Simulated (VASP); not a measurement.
# Atoms in ZnAu

ZnAu (space group Pm3̄m, No. 221), with a = 3.126 Å. Cell and atoms were relaxed with PBEsol in VASP.

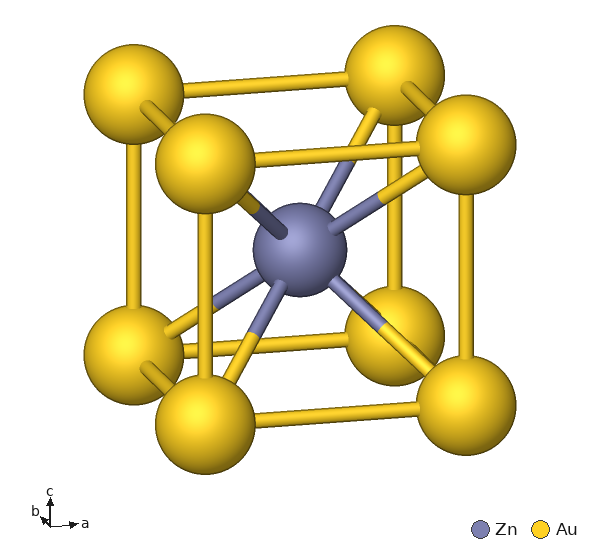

The picture shows more atoms than one cell owns: a corner is shared by eight cells, an edge by four and a face by two. That gives:

```
element        place  drawn  share of each  atoms
     Zn       inside      1              1      1
     Au  at a corner      8            1/8      1
```

So the cell holds 1 Zn and 1 Au, which is one formula unit of ZnAu.

Its volume is 30.55 Å³ and the atoms in it weigh 262.35 u, so the density is 262.35 × 1.6605 / 30.55 = 14.26 g/cm³.

Run time: 12 s on 4 MPI ranks of AMD EPYC 7R43 (Zen 3), shared host (VASP, cell relaxation, PBEsol, ZnAu, 2 atoms, k-mesh 14×14×14, cutoff 280 eV).
